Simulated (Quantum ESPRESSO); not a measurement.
# Carriers in MgS, part 2 of 6

Aim: where do the bands of MgS have their extrema, how heavy are electrons and holes, and what Seebeck coefficient follows?

Quantum ESPRESSO 7.5; DFT LDA, scalar-relativistic, plane waves, GBRV ultrasoft pseudopotentials.

So far, gap on the ground-state mesh (eV): step 2 (a first look on a coarse mesh) 3.15.

### 3. Relaxation

Band edges move by tens of meV for each per cent of volume, so cell and ions are relaxed before anything is read from the bands.

relax.in reads:

```
 &control
    calculation='vc-relax',
    prefix='x',
    outdir='./tmp',
    pseudo_dir='./pseudo',
    tprnfor=.true.,
    tstress=.true.,
    forc_conv_thr=2.0d-05,
    etot_conv_thr=1.0d-07,
    nstep=40,
 /
 &system
    ibrav=0,
    nat=4,
    ntyp=2,
    ecutwfc=45.0,
    ecutrho=270.0,
    occupations='fixed',
    nbnd=18,
 /
 &electrons
    conv_thr=1.0d-11,
    mixing_beta=0.7,
    electron_maxstep=100,
 /
 &ions
 /
 &cell
    press_conv_thr=0.1,
 /
ATOMIC_SPECIES
 Mg     24.3050  Mg.upf
 S      32.0600  S.upf
CELL_PARAMETERS angstrom
     4.034621936    0.000000000    0.000000000
    -2.017310968    3.494085092    0.000000000
     0.000000000    0.000000000    6.432294000
ATOMIC_POSITIONS crystal
 Mg     0.666666667   0.333333333   0.495755000
 Mg     0.333333333   0.666666667   0.995755000
 S      0.333333333   0.666666667   0.379244000
 S      0.666666667   0.333333333   0.879244000
K_POINTS automatic
 6 6 4 0 0 0
```

Command:

```bash
$ OMP_NUM_THREADS=1 mpirun -n 4 pw.x -nk 4 -in relax.in > relax.out
```

The program printed:

```text
[banner, memory and clock lines left out]
Program PWSCF v.7.5

     Message from routine setup:
     using ibrav=0 with symmetry is DISCOURAGED, use correct ibrav instead

     G-vector sticks info

     bravais-lattice index     =            0
     lattice parameter (alat)  =       7.6243  a.u.
     unit-cell volume          =     611.9259 (a.u.)^3
     number of atoms/cell      =            4
     number of atomic types    =            2
     number of electrons       =        32.00
     number of Kohn-Sham states=           18
     kinetic-energy cutoff     =      45.0000  Ry
     charge density cutoff     =     270.0000  Ry
     scf convergence threshold =      1.0E-11
     mixing beta               =       0.7000
     number of iterations used =            8  plain     mixing
     energy convergence thresh.=      1.0E-07
     force convergence thresh. =      2.0E-05
     press convergence thresh. =      1.0E-01
     Exchange-correlation=  SLA  PZ   NOGX NOGC
                           (   1   1   0   0   0   0   0)
     nstep                     =           40

     celldm(1)=   7.624330  celldm(2)=   0.000000  celldm(3)=   0.000000
     celldm(4)=   0.000000  celldm(5)=   0.000000  celldm(6)=   0.000000

     crystal axes: (cart. coord. in units of alat)
               a(1) = (   1.000000   0.000000   0.000000 )
               a(2) = (  -0.500000   0.866025   0.000000 )
               a(3) = (   0.000000   0.000000   1.594274 )

     reciprocal axes: (cart. coord. in units 2 pi/alat)
               b(1) = (  1.000000  0.577350 -0.000000 )
               b(2) = (  0.000000  1.154701  0.000000 )
               b(3) = (  0.000000 -0.000000  0.627245 )

     PseudoPot. # 1 for Mg read from file:
     ./pseudo/Mg.upf
     Pseudo is Ultrasoft, Zval = 10.0
     Using radial grid of  821 points,  7 beta functions with:
                l(1) =   0
                l(2) =   0
                l(3) =   0
                l(4) =   1
                l(5) =   1
                l(6) =   2
                l(7) =   2
     Q(r) pseudized with  8 coefficients,  rinner =    1.200   1.200   1.200
                                                       1.200   1.200

     PseudoPot. # 2 for S  read from file:
     ./pseudo/S.upf
     Pseudo is Ultrasoft + core correction, Zval =  6.0
     Using radial grid of  907 points,  6 beta functions with:
                l(1) =   0
                l(2) =   0
                l(3) =   1
                l(4) =   1
                l(5) =   2
                l(6) =   2
     Q(r) pseudized with  8 coefficients,  rinner =    1.300   1.300   1.300
                                                       1.300   1.300

     atomic species   valence    mass     pseudopotential
     Mg               10.00    24.30500     Mg( 1.00)
     S                 6.00    32.06000     S ( 1.00)

     12 Sym. Ops. (no inversion) found ( 6 have fractional translation)

   Cartesian axes

     site n.     atom                  positions (alat units)
         1        Mg     tau(   1) = (   0.5000000   0.2886751   0.7903694  )
         2        Mg     tau(   2) = (  -0.0000000   0.5773503   1.5875066  )
         3        S      tau(   3) = (  -0.0000000   0.5773503   0.6046190  )
         4        S      tau(   4) = (   0.5000000   0.2886751   1.4017561  )

     number of k points=    21
                       cart. coord. in units 2pi/alat
        k(    1) = (   0.0000000   0.0000000   0.0000000), wk =   0.0138889
        k(    2) = (   0.0000000   0.0000000   0.1568112), wk =   0.0277778
        k(    3) = (   0.0000000   0.0000000  -0.3136223), wk =   0.0138889
        k(    4) = (   0.0000000   0.1924501   0.0000000), wk =   0.0833333
        k(    5) = (   0.0000000   0.1924501   0.1568112), wk =   0.1666667
        k(    6) = (   0.0000000   0.1924501  -0.3136223), wk =   0.0833333
        k(    7) = (   0.0000000   0.3849002   0.0000000), wk =   0.0833333
        k(    8) = (   0.0000000   0.3849002   0.1568112), wk =   0.1666667
        k(    9) = (   0.0000000   0.3849002  -0.3136223), wk =   0.0833333
        k(   10) = (   0.0000000  -0.5773503   0.0000000), wk =   0.0416667
        k(   11) = (   0.0000000  -0.5773503   0.1568112), wk =   0.0833333
        k(   12) = (   0.0000000  -0.5773503  -0.3136223), wk =   0.0416667
        k(   13) = (   0.1666667   0.2886751   0.0000000), wk =   0.0833333
        k(   14) = (   0.1666667   0.2886751   0.1568112), wk =   0.1666667
        k(   15) = (   0.1666667   0.2886751  -0.3136223), wk =   0.0833333
        k(   16) = (   0.1666667   0.4811252   0.0000000), wk =   0.1666667
[...]
Dense  grid:    45795 G-vectors     FFT dimensions: (  40,  40,  64)

     Smooth grid:    24987 G-vectors     FFT dimensions: (  36,  36,  54)

     Initial potential from superposition of free atoms

     starting charge      31.3995, renormalised to      32.0000
     Starting wfcs are   18 randomized atomic wfcs

     per-process dynamical memory:    43.0 Mb

     Self-consistent Calculation

     iteration #  1     ecut=    45.00 Ry     beta= 0.70
     Davidson diagonalization with overlap
     ethr =  1.00E-02,  avg # of iterations =  5.5

     total energy              =    -298.58564471 Ry
     estimated scf accuracy    <       0.38296920 Ry

     iteration #  2     ecut=    45.00 Ry     beta= 0.70
     Davidson diagonalization with overlap
     ethr =  1.20E-03,  avg # of iterations =  2.4

     total energy              =    -298.71161168 Ry
     estimated scf accuracy    <       0.09128144 Ry

     iteration #  3     ecut=    45.00 Ry     beta= 0.70
     Davidson diagonalization with overlap
     ethr =  2.85E-04,  avg # of iterations =  2.4

     total energy              =    -298.72562264 Ry
     estimated scf accuracy    <       0.00256476 Ry

     iteration #  4     ecut=    45.00 Ry     beta= 0.70
     Davidson diagonalization with overlap
     ethr =  8.01E-06,  avg # of iterations = 10.0

     total energy              =    -298.72679803 Ry
     estimated scf accuracy    <       0.00122842 Ry

     iteration #  5     ecut=    45.00 Ry     beta= 0.70
     Davidson diagonalization with overlap
     ethr =  3.84E-06,  avg # of iterations =  2.7

     total energy              =    -298.72720218 Ry
     estimated scf accuracy    <       0.00031082 Ry

     iteration #  6     ecut=    45.00 Ry     beta= 0.70
     Davidson diagonalization with overlap
     ethr =  9.71E-07,  avg # of iterations =  2.0

     total energy              =    -298.72724119 Ry
     estimated scf accuracy    <       0.00001266 Ry

     iteration #  7     ecut=    45.00 Ry     beta= 0.70
[...]
l(3) =   1
                l(4) =   1
                l(5) =   2
                l(6) =   2
     Q(r) pseudized with  8 coefficients,  rinner =    1.300   1.300   1.300
[...]
atomic species   valence    mass     pseudopotential
     Mg               10.00    24.30500     Mg( 1.00)
     S                 6.00    32.06000     S ( 1.00)

     12 Sym. Ops. (no inversion) found ( 6 have fractional translation)

   Cartesian axes

     site n.     atom                  positions (alat units)
         1        Mg     tau(   1) = (   0.4937346   0.2850578   0.7822660  )
         2        Mg     tau(   2) = (  -0.0000000   0.5701156   1.5699843  )
         3        S      tau(   3) = (  -0.0000000   0.5701156   0.5962394  )
         4        S      tau(   4) = (   0.4937346   0.2850578   1.3839577  )

     number of k points=    21
                       cart. coord. in units 2pi/alat
[...]
k(   14) = (   0.1687816   0.2923384   0.1586862), wk =   0.1666667
        k(   15) = (   0.1687816   0.2923384  -0.3173724), wk =   0.0833333
        k(   16) = (   0.1687816   0.4872307   0.0000000), wk =   0.1666667
        k(   17) = (   0.1687816   0.4872307   0.1586862), wk =   0.3333333
        k(   18) = (   0.1687816   0.4872307  -0.3173724), wk =   0.1666667
        k(   19) = (   0.3375633   0.5846768   0.0000000), wk =   0.0277778
        k(   20) = (   0.3375633   0.5846768   0.1586862), wk =   0.0555556
        k(   21) = (   0.3375633   0.5846768  -0.3173724), wk =   0.0277778

     Dense  grid:    44151 G-vectors     FFT dimensions: (  40,  40,  64)

     Smooth grid:    24045 G-vectors     FFT dimensions: (  36,  36,  54)

     Initial potential from superposition of free atoms

     starting charge      31.3995, renormalised to      32.0000
     Starting wfcs are   18 randomized atomic wfcs

     per-process dynamical memory:    69.2 Mb

     Self-consistent Calculation

[...]
c_bands:  1 eigenvalues not converged
     c_bands:  1 eigenvalues not converged
[...]
total energy              =    -298.72886390 Ry
[...]
iteration #  7     ecut=    45.00 Ry     beta= 0.70
     Davidson diagonalization with overlap
     ethr =  4.44E-09,  avg # of iterations =  4.9

     total energy              =    -298.72886569 Ry
     estimated scf accuracy    <       0.00000136 Ry

     iteration #  8     ecut=    45.00 Ry     beta= 0.70
     Davidson diagonalization with overlap
     ethr =  4.25E-09,  avg # of iterations =  2.0

     total energy              =    -298.72886587 Ry
     estimated scf accuracy    <       0.00000004 Ry

     iteration #  9     ecut=    45.00 Ry     beta= 0.70
     Davidson diagonalization with overlap
     ethr =  1.30E-10,  avg # of iterations =  5.8

     total energy              =    -298.72886591 Ry
     estimated scf accuracy    <          5.8E-09 Ry

     iteration # 10     ecut=    45.00 Ry     beta= 0.70
     Davidson diagonalization with overlap
     ethr =  1.83E-11,  avg # of iterations =  2.6

     total energy              =    -298.72886591 Ry
     estimated scf accuracy    <          1.1E-09 Ry

     iteration # 11     ecut=    45.00 Ry     beta= 0.70
     Davidson diagonalization with overlap
     ethr =  3.47E-12,  avg # of iterations =  3.7

     total energy              =    -298.72886591 Ry
     estimated scf accuracy    <          1.7E-12 Ry

     iteration # 12     ecut=    45.00 Ry     beta= 0.70
     Davidson diagonalization with overlap
     ethr =  1.00E-13,  avg # of iterations =  5.0

     total energy              =    -298.72886591 Ry
     estimated scf accuracy    <          1.4E-11 Ry

     iteration # 13     ecut=    45.00 Ry     beta= 0.70
     Davidson diagonalization with overlap
     ethr =  1.00E-13,  avg # of iterations =  2.0

     total energy              =    -298.72886591 Ry
     estimated scf accuracy    <          2.8E-13 Ry

     iteration # 14     ecut=    45.00 Ry     beta= 0.70
     Davidson diagonalization with overlap
     ethr =  1.00E-13,  avg # of iterations =  1.0

     End of self-consistent calculation

          k = 0.0000 0.0000 0.0000 (  2941 PWs)   bands (ev):

[...]
k =-0.0000-0.0000 0.1587 (  2960 PWs)   bands (ev):

[...]
k = 0.0000 0.0000-0.3174 (  2978 PWs)   bands (ev):

[...]
k =-0.0000 0.1949 0.0000 (  2986 PWs)   bands (ev):

[...]
k =-0.0000 0.1949 0.1587 (  2995 PWs)   bands (ev):

[...]
k =-0.0000 0.1949-0.3174 (  2996 PWs)   bands (ev):

[...]
k =-0.0000 0.3898 0.0000 (  3014 PWs)   bands (ev):

[...]
k =-0.0000 0.3898 0.1587 (  3005 PWs)   bands (ev):

[...]
k =-0.0000 0.3898-0.3174 (  3006 PWs)   bands (ev):

[...]
k = 0.0000-0.5847-0.0000 (  3038 PWs)   bands (ev):

[...]
k = 0.0000-0.5847 0.1587 (  3020 PWs)   bands (ev):

[...]
k = 0.0000-0.5847-0.3174 (  3004 PWs)   bands (ev):

[...]
k = 0.1688 0.2923 0.0000 (  3000 PWs)   bands (ev):

[...]
k = 0.1688 0.2923 0.1587 (  3005 PWs)   bands (ev):

[...]
8.4922   9.0990

          k = 0.1688 0.2923-0.3174 (  3010 PWs)   bands (ev):

[...]
8.6676   8.6676

          k = 0.1688 0.4872 0.0000 (  3013 PWs)   bands (ev):

[...]
8.2412   8.8157

          k = 0.1688 0.4872 0.1587 (  3010 PWs)   bands (ev):

[...]
8.1186   8.9055

          k = 0.1688 0.4872-0.3174 (  3020 PWs)   bands (ev):

   -69.8540 -69.8540 -37.2963 -37.2963 -37.2941 -37.2941 -37.2934 -37.2934
    -7.3983  -7.3983   0.1496   0.1496   1.7019   1.7019   2.5799   2.5799
     8.3029   8.3029

          k = 0.3376 0.5847 0.0000 (  2994 PWs)   bands (ev):

   -69.8540 -69.8540 -37.2958 -37.2958 -37.2944 -37.2944 -37.2944 -37.2935
    -7.3357  -7.3357   0.5875   0.8223   0.8223   1.7917   1.7948   1.7948
     7.8094  10.1154

          k = 0.3376 0.5847 0.1587 (  3015 PWs)   bands (ev):

   -69.8540 -69.8540 -37.2961 -37.2961 -37.2943 -37.2941 -37.2941 -37.2936
    -7.3315  -7.3315   0.4872   0.4872   0.7250   1.5603   2.2918   2.2918
     8.3355   9.5318

          k = 0.3376 0.5847-0.3174 (  3024 PWs)   bands (ev):

   -69.8540 -69.8540 -37.2964 -37.2964 -37.2940 -37.2940 -37.2939 -37.2939
    -7.3273  -7.3273   0.2747   0.2747   1.0991   1.0991   2.6867   2.6867
     8.8814   8.8814

     highest occupied, lowest unoccupied level (ev):     3.2325    6.5810

!    total energy              =    -298.72886591 Ry
     estimated scf accuracy    <          1.5E-14 Ry

     The total energy is the sum of the following terms:
     one-electron contribution =    -227.29084047 Ry
     hartree contribution      =     114.49998667 Ry
     xc contribution           =     -49.89315999 Ry
     ewald contribution        =    -136.04485211 Ry

     convergence has been achieved in  14 iterations

     Forces acting on atoms (cartesian axes, Ry/au):

     atom    1 type  1   force =    -0.00000000    0.00000000    0.00000296
     atom    2 type  1   force =    -0.00000000   -0.00000000    0.00000296
     atom    3 type  2   force =     0.00000000    0.00000000   -0.00000296
     atom    4 type  2   force =    -0.00000000    0.00000000   -0.00000296

     Total force =     0.000006     Total SCF correction =     0.000000

     Computing stress (Cartesian axis) and pressure

          total   stress  (Ry/bohr**3)                   (kbar)     P=        0.05
   0.00000040  -0.00000000   0.00000000            0.06       -0.00        0.00
  -0.00000000   0.00000040   0.00000000           -0.00        0.06        0.00
   0.00000000   0.00000000   0.00000025            0.00        0.00        0.04

     XML data file, charge density, pseudopotentials, collected wavefunctions
```

Wall time 1.7 min (4 MPI ranks of Arm Neoverse V1, shared host); peak memory 0.15 GiB; 6.7 min of CPU time.

The steps of the relaxation:

```csv
step,energy less that of the first step (eV),largest force (eV/Å),volume (Å³)
1,0.0000,0.0515,90.68
2,-0.0114,0.0377,89.70
3,-0.0214,0.0148,88.24
4,-0.0230,0.0001,87.33
5,-0.0230,0.0013,87.37
6,-0.0230,0.0022,87.38
7,-0.0230,0.0033,87.38
8,-0.0230,0.0043,87.38
9,-0.0230,0.0044,87.38
10,-0.0230,0.0031,87.37
11,-0.0230,0.0009,87.37
12,-0.0230,0.0001,87.37
13,-0.0219,0.0001,87.37
```

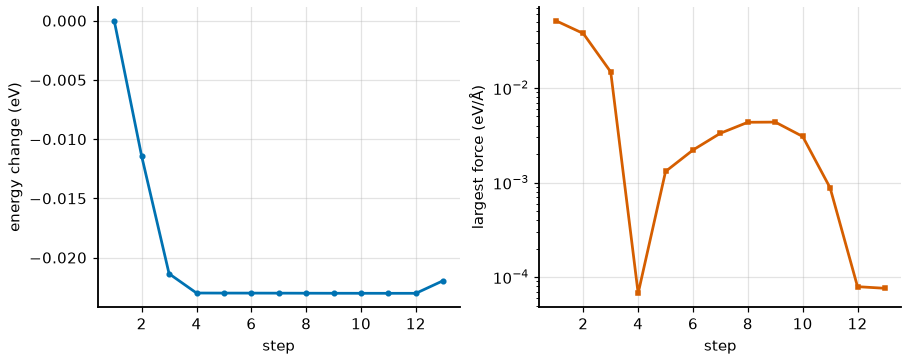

Energy and largest force along the relaxation.

```csv
"conventional cell, symmetrised",before,after,change
a (Å),4.035,3.984,-1.3 %
b (Å),4.035,3.984,-1.3 %
c (Å),6.432,6.356,-1.2 %
volume (Å³/atom),22.67,21.84,-3.6 %
```

This step gave:

```yaml
free_energy: -4064.4133 eV
energy_per_atom: -1016.1033 eV
volume_per_atom: 21.84 Å³
pressure: 0.005333 GPa
gap_on_the_ground_state_mesh: 3.349 eV
```

The relaxation ends with a largest force of 7.6e-5 eV/Å.

[end of part 2 of 6]

[Launcher and loader lines and one remark on files are left out of these logs.]

[Logs are printed without paths, hosts, clocks, repeated set-up lines and the standing remarks that a program may print on its own settings, such as how far it seeks lower states.]

[Hosts, paths, dates, database ids (printed as entryN), source tags and the programs' standing remarks are cut or masked in the printed files.]
